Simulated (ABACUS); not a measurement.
# Band-structure run, with input and output: Be

- system: Be (P6₃/mmc, 2 atoms in the cell)
- method: Kohn-Sham DFT of a periodic cell, PBE, PseudoDojo NC SR 0.5 PBE standard, no spin polarisation (ABACUS 3.10.1)

The structure derives from an entry of the Crystallography Open Database. It belongs to a series of runs on one base structure; here: bands on the converged density.

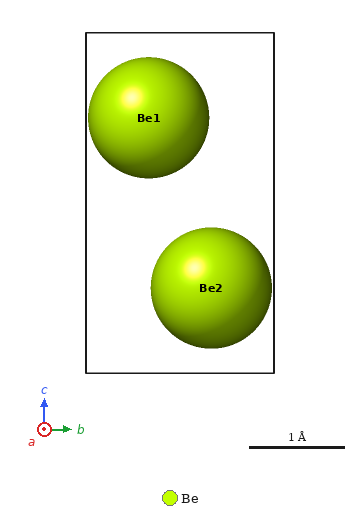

**Figure 1.** The structure (spheres-only view of the cell of the calculation, along the a axis; atoms are numbered from 1 in the order of the input).

Input file:
```
INPUT_PARAMETERS
suffix              Be
calculation         nscf
basis_type          lcao
pseudo_dir          ./
orbital_dir         ./
symmetry            -1
dft_functional      pbe
ecutwfc             100.0
pseudo_rcut         10
nspin               1
nbands              14
ks_solver           genelpa
smearing_method     fd
smearing_sigma      0.00367493
scf_thr             1e-07
scf_nmax            100
mixing_type         broyden
mixing_beta         0.7
init_chg            file
out_band            1
```

File STRU:
```
ATOMIC_SPECIES
Be 9.0122 Be.upf

NUMERICAL_ORBITAL
Be_confined-atom_7au_4s2p1d.orb

LATTICE_CONSTANT
1.8897261246

LATTICE_VECTORS
2.2853000000 0.0000000000 0.0000000000
-1.1426500000 1.9791278553 0.0000000000
0.0000000000 0.0000000000 3.5842000000

ATOMIC_POSITIONS
Direct

Be
0.0
2
0.6666666667 0.3333333333 0.7500000000 1 1 1
0.3333333333 0.6666666667 0.2500000000 1 1 1
```

File KPT:
```
K_POINTS
12
Line
0.00000000 0.00000000 0.00000000 10 // G
0.50000000 0.00000000 0.00000000 10 // M
0.33333333 0.33333333 0.00000000 10 // K
0.00000000 0.00000000 0.00000000 10 // G
0.00000000 0.00000000 0.50000000 10 // A
0.50000000 0.00000000 0.50000000 10 // L
0.33333333 0.33333333 0.50000000 10 // H
0.00000000 0.00000000 0.50000000 1 // A
0.50000000 0.00000000 0.50000000 10 // L
0.50000000 0.00000000 0.00000000 1 // M
0.33333333 0.33333333 0.00000000 10 // K
0.33333333 0.33333333 0.50000000 1 // H
```

Run as:
```bash
OMP_NUM_THREADS=1 mpirun -np 4 abacus > log
```

The program's output:
```
ABACUS v3.10.1

               Atomic-orbital Based Ab-initio Computation at UStc

 ------------------------------------------------------------------------------------

 READING GENERAL INFORMATION
                           global_out_dir = OUT.Be/
                           global_in_card = INPUT
                               pseudo_dir = ./
                              orbital_dir = ./
                                    DSIZE = 4
                                    GSIZE = 1

 READING UNITCELL INFORMATION
                                    ntype = 1
                  lattice constant (Bohr) = 1.88973
              lattice constant (Angstrom) = 1

 READING ATOM TYPE 1
                               atom label = Be
                      L=0, number of zeta = 4
                      L=1, number of zeta = 2
                      L=2, number of zeta = 1
             number of atom for this type = 2

                        TOTAL ATOM NUMBER = 2
DIRECT COORDINATES
    atom                   x                   y                   z     mag                  vx                  vy                  vz
taud_Be1            0.6666666667        0.3333333333        0.7500000000  0.0000        0.0000000000        0.0000000000        0.0000000000
taud_Be2            0.3333333333        0.6666666667        0.2500000000  0.0000        0.0000000000        0.0000000000        0.0000000000

                          Volume (Bohr^3) = 109.397
                             Volume (A^3) = 16.211

 Lattice vectors: (Cartesian coordinate: in unit of a_0)
              +2.2853                  +0                  +0
             -1.14265            +1.97913                  +0
                   +0                  +0             +3.5842
 Reciprocal vectors: (Cartesian coordinate: in unit of 2 pi/a_0)
            +0.437579           +0.252637                  -0
                   -0           +0.505273                  -0
                   +0                  -0           +0.279002
 The esolver type has been set to : ksdft_lcao

                PAO radial cut off (Bohr) = 10

 Read in pseudopotential file is Be.upf
                     pseudopotential type = NC
          exchange-correlation functional = PBE
                 nonlocal core correction = 0
                        valence electrons = 4
                                     lmax = 1
                           number of zeta = 2
                     number of projectors = 4
                           L of projector = 0
                           L of projector = 0
                           L of projector = 1
                           L of projector = 1
     initial pseudo atomic orbital number = 4

 SETUP THE ELECTRONS NUMBER
            electron number of element Be = 4
      total electron number of element Be = 8
            AUTOSET number of electrons:  = 8
                           occupied bands = 4
                                   NLOCAL = 30
                                   NBANDS = 14
                                   NBANDS = 14
                                   NLOCAL = 30

%%%%%%%%%%%%%%%%%%%%%%%%%%%%%%%%%%%%%%%%%%%%%%%%%%%%%%%%%%%%%%%%%%%%%%%%%%%%%%%%%%%%%%%%%%%%%%%%%%%%%%%%%%
 Warning: the number of valence electrons in pseudopotential > 2 for Be: [He] 2s2
 Pseudopotentials with additional electrons can yield (more) accurate outcomes, but may be less efficient.
 If you're confident that your chosen pseudopotential is appropriate, you can safely ignore this warning.
%%%%%%%%%%%%%%%%%%%%%%%%%%%%%%%%%%%%%%%%%%%%%%%%%%%%%%%%%%%%%%%%%%%%%%%%%%%%%%%%%%%%%%%%%%%%%%%%%%%%%%%%%%

 SETUP THE PLANE WAVE BASIS
 energy cutoff for charge/potential (unit:Ry) = 400
            fft grid for charge/potential = [ 27, 27, 45 ]
                        fft grid division = [ 3, 3, 3 ]
        big fft grid for charge/potential = [ 9, 9, 15 ]
                                     nbxx = 324
                                     nrxx = 8748

 SETUP PLANE WAVES FOR CHARGE/POTENTIAL
                    number of plane waves = 14821
                         number of sticks = 511

 PARALLEL PW FOR CHARGE/POTENTIAL
     PROC   COLUMNS(POT)             PW
        1            128           3708
        2            127           3703
        3            129           3707
        4            127           3703
 --------------- sum -------------------
        4            511          14821
                            number of |g| = 672
                                  max |g| = 36.1754
                                  min |g| = 0.255301

----------- Double Check Mixing Parameters Begin ------------
mixing_type: broyden
mixing_beta: 0.7
mixing_gg0: 1
mixing_gg0_min: 0.1
mixing_ndim: 8
----------- Double Check Mixing Parameters End ------------

 SETUP K-POINTS
                                    nspin = 1
                                   nkstot = 93
K-POINTS DIRECT COORDINATES
 KPOINTS    DIRECT_X    DIRECT_Y    DIRECT_Z  WEIGHT
       1  0.00000000  0.00000000  0.00000000  1.0000
       2  0.05000000  0.00000000  0.00000000  1.0000
       3  0.10000000  0.00000000  0.00000000  1.0000
       4  0.15000000  0.00000000  0.00000000  1.0000
       5  0.20000000  0.00000000  0.00000000  1.0000
       6  0.25000000  0.00000000  0.00000000  1.0000
       7  0.30000000  0.00000000  0.00000000  1.0000
       8  0.35000000  0.00000000  0.00000000  1.0000
       9  0.40000000  0.00000000  0.00000000  1.0000
      10  0.45000000  0.00000000  0.00000000  1.0000
      11  0.50000000  0.00000000  0.00000000  1.0000
      12  0.48333333  0.03333333  0.00000000  1.0000
      13  0.46666667  0.06666667  0.00000000  1.0000
      14  0.45000000  0.10000000  0.00000000  1.0000
      15  0.43333333  0.13333333  0.00000000  1.0000
      16  0.41666666  0.16666666  0.00000000  1.0000
      17  0.40000000  0.20000000  0.00000000  1.0000
      18  0.38333333  0.23333333  0.00000000  1.0000
      19  0.36666666  0.26666666  0.00000000  1.0000
      20  0.35000000  0.30000000  0.00000000  1.0000
      21  0.33333333  0.33333333  0.00000000  1.0000
      22  0.30000000  0.30000000  0.00000000  1.0000
      23  0.26666666  0.26666666  0.00000000  1.0000
      24  0.23333333  0.23333333  0.00000000  1.0000
      25  0.20000000  0.20000000  0.00000000  1.0000
      26  0.16666666  0.16666666  0.00000000  1.0000
      27  0.13333333  0.13333333  0.00000000  1.0000
      28  0.10000000  0.10000000  0.00000000  1.0000
      29  0.06666667  0.06666667  0.00000000  1.0000
      30  0.03333333  0.03333333  0.00000000  1.0000
[... 63 further k points ...]

           k-point number in this process = 93
       minimum distributed K point number = 93

[... K-POINTS CARTESIAN COORDINATES: 93 rows ...]

[... K-POINTS DIRECT COORDINATES: 93 rows ...]

 SETUP PLANE WAVES FOR WAVE FUNCTIONS
     energy cutoff for wavefunc (unit:Ry) = 100
              fft grid for wave functions = [ 27, 27, 45 ]
                    number of plane waves = 2489
                         number of sticks = 163

 PARALLEL PW FOR WAVE FUNCTIONS
     PROC   COLUMNS(POT)             PW
        1             40            622
        2             41            623
        3             41            623
        4             41            621
 --------------- sum -------------------
        4            163           2489

 SET NONLOCAL PSEUDOPOTENTIAL PROJECTORS
 max number of nonlocal projetors among all species is 4

 -------------------------------------------
 NONSELF-CONSISTENT
 -------------------------------------------

 SETUP SEARCHING RADIUS FOR PROGRAM TO SEARCH ADJACENT ATOMS
                  longest orb rcut (Bohr) = 7
   longest nonlocal projector rcut (Bohr) = 1.38
                     search radius (Bohr) = 16.8
              searching radius is (Bohr)) = 16.8
         searching radius unit is (Bohr)) = 1.89
                         PeriodicBoundary = 1
                        Radius(unit:lat0) = 8.87
                                   glayer = [ 6, 6, 4 ]
                             glayer_minus = [ 5, 5, 3 ]

Find the coordinate range of the input atom(unit:lat0).
                                  min_tau = [ -17.1, -9.24, -9.86 ]
                                  max_tau = [ 18.3, 11.2, 13.4 ]
                                BoxNumber = [ 11, 11, 7 ]

 SETUP EXTENDED REAL SPACE GRID FOR GRID INTEGRATION
                          real space grid = [ 27, 27, 45 ]
                 big cell numbers in grid = [ 9, 9, 15 ]
             meshcell numbers in big cell = [ 3, 3, 3 ]
                        extended fft grid = [ 17, 17, 16 ]
                dimension of extened grid = [ 44, 44, 48 ]
                            UnitCellTotal = 125
              Atom number in sub-FFT-grid = 2
    Local orbitals number in sub-FFT-grid = 30
                                ParaV.nnr = 32971
                                 init_chg = file
 try to read charge from file
 Read in the charge density: OUT.Be//Be-CHARGE-DENSITY.restart

 LCAO ALGORITHM --------------- ION=   1  ELEC=   1--------------------------------
[... levels at 93 k points of this process ...]

 Density error is 0.00000000000
----------------------------------------------------------
     Energy           Rydberg                 eV
----------------------------------------------------------
 E_KohnSham     -55.7610618949       -758.6681683019
 E_KS(sigma->0) -55.7606327120       -758.6623289689
 E_Harris       -55.7610618949       -758.6681683019
 E_band         -25.8008794847       -351.0389744032
 E_one_elec     -30.0861318232       -409.3428235746
 E_Hartree      8.4531621660         115.0111715754
 E_xc           -9.7858935143        -133.1439118159
 E_Ewald        -24.3413403576       -331.1809258208
 E_entropy(-TS) -0.0008583658        -0.0116786660
 E_descf        0.0000000000         0.0000000000
 E_exx          0.0000000000         0.0000000000
 E_Fermi        0.5573380785         7.5829735800
----------------------------------------------------------

 charge density convergence is achieved
 final etot is -758.66816830 eV
 EFERMI = 7.5829735800 eV

 STATE ENERGY(eV) AND OCCUPATIONS    NSPIN == 1
 1/93 kpoint (Cartesian) = 0.0000 0.0000 0.0000 (451 pws)
       1       -91.5376      0.0215054
       2       -91.5120      0.0215054
       3       -2.66032      0.0215054
       4        4.22781      0.0215054
       5        9.66807    1.66585e-20
       6        24.3233        0.00000
       7        24.3233        0.00000
       8        27.1045        0.00000
       9        27.1045        0.00000
      10        29.4219        0.00000
      11        36.6462        0.00000
      12        36.6462        0.00000
      13        37.6203        0.00000
      14        41.1547        0.00000

 2/93 kpoint (Cartesian) = 0.021879 0.012632 0.0000 (455 pws)
       1       -91.5372      0.0215054
       2       -91.5119      0.0215054
       3       -2.58969      0.0215054
       4        4.32035      0.0215054
       5        9.69085    1.05626e-20
       6        23.6969        0.00000
       7        23.8435        0.00000
       8        27.1349        0.00000
       9        27.3875        0.00000
      10        29.2753        0.00000
      11        35.2815        0.00000
      12        36.7098        0.00000
      13        38.5647        0.00000
      14        39.4403        0.00000

 3/93 kpoint (Cartesian) = 0.043758 0.025264 0.0000 (459 pws)
       1       -91.5359      0.0215054
       2       -91.5114      0.0215054
       3       -2.37737      0.0215054
       4        4.59802      0.0215054
       5        9.75485    2.93666e-21
       6        22.1569        0.00000
       7        22.8564        0.00000
       8        27.1175        0.00000
       9        27.7369        0.00000
      10        28.7812        0.00000
      11        32.9675        0.00000
      12        37.1567        0.00000
      13        38.3618        0.00000
      14        39.0204        0.00000

 4/93 kpoint (Cartesian) = 0.065637 0.037895 0.0000 (463 pws)
       1       -91.5338      0.0215054
       2       -91.5108      0.0215054
       3       -2.02265      0.0215054
       4        5.06081      0.0215054
       5        9.84407    4.93113e-22
       6        20.2179        0.00000
       7        21.7841        0.00000
       8        26.9265        0.00000
       9        27.7278        0.00000
      10        27.7990        0.00000
      11        30.6119        0.00000
      12        36.5588        0.00000
      13        38.0712        0.00000
      14        38.2914        0.00000

 5/93 kpoint (Cartesian) = 0.087516 0.050527 0.0000 (459 pws)
       1       -91.5312      0.0215054
       2       -91.5100      0.0215054
       3       -1.52520      0.0215054
       4        5.70776      0.0215054
       5        9.91815    1.12070e-22
       6        18.2336        0.00000
       7        20.7726        0.00000
       8        26.2379        0.00000
       9        26.2706        0.00000
      10        27.3944        0.00000
      11        28.8727        0.00000
      12        34.8738        0.00000
      13        38.0642        0.00000
      14        38.0786        0.00000

 6/93 kpoint (Cartesian) = 0.10939 0.063159 0.0000 (453 pws)
       1       -91.5282      0.0215054
       2       -91.5092      0.0215054
       3      -0.885490      0.0215054
       4        6.53553      0.0215054
       5        9.87998    2.40446e-22
       6        16.4638    1.56444e-79
       7        19.8787        0.00000
       8        24.2355        0.00000
       9        24.8316        0.00000
      10        26.9156        0.00000
      11        28.1532        0.00000
      12        33.8651        0.00000
      13        36.9846        0.00000
      14        38.2889        0.00000

[... levels at 87 further k points ...]

 --------------------------------------------
 !FINAL_ETOT_IS -758.6681683018717 eV
 --------------------------------------------

 Output bands in file: OUT.Be/BANDS_1.dat
```

Key numbers:

- outcome: converged
- space group (tolerance 0.01 Å): P6₃/mmc (194)
- electrons treated: 8
- Fermi energy of the self-consistent step: 8.979 eV
- hardware: 4 threads of Intel Xeon @ 2.90GHz (Ice Lake), 16 GiB of memory available, shared host
- wall time: 0.61 s (CPU time 2.2 s)
- peak memory: 0.36 GiB

Points of doubt noted for this run: home made orbitals.
